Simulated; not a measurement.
# Vibrational spectrum of crystalline TiRu

TiRu, cubic, space group Pm3̄m (No. 221), with a = 3.046 Å. Frequencies computed with PBEsol by density-functional perturbation theory on 4 × 4 × 4 wavevectors, at the computed lattice constants. The density of states is smoothed a little.

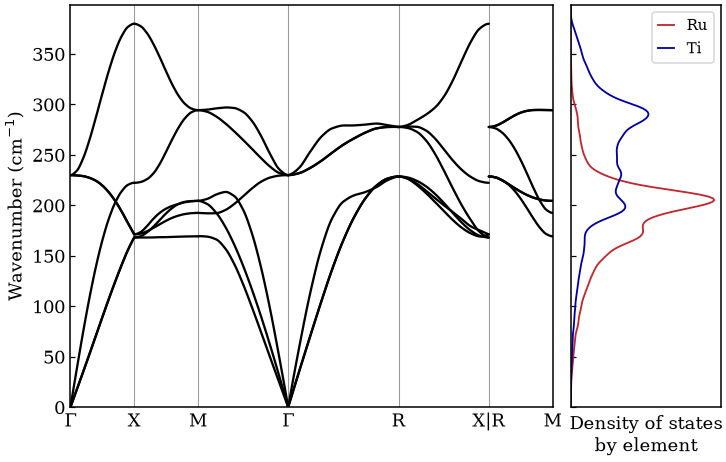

On the lines shown the spectrum ends at 380 cm⁻¹, at X. In the lowest 30 % of the frequency range Ru has 70 % of the density of states, in the highest quarter Ti has 95 %. The density of states peaks near 205 cm⁻¹; half of all modes lie below 210 cm⁻¹. The slopes of the acoustic branches next to Γ give speeds of sound towards X of 3.2 km/s for the two transverse waves and 6.9 km/s for the longitudinal one. Along Γ–X, for example, the two lowest branches coincide: they are the transverse acoustic pair, which reaches 168 cm⁻¹ at X.

The run (DFPT phonons, PBEsol, TiRu, 2 atoms, k-mesh 16×16×16, cutoff 420 eV, q-mesh 4×4×4) took 3.3 min on 4 threads of AMD EPYC 9R45 (Zen 5), shared host.
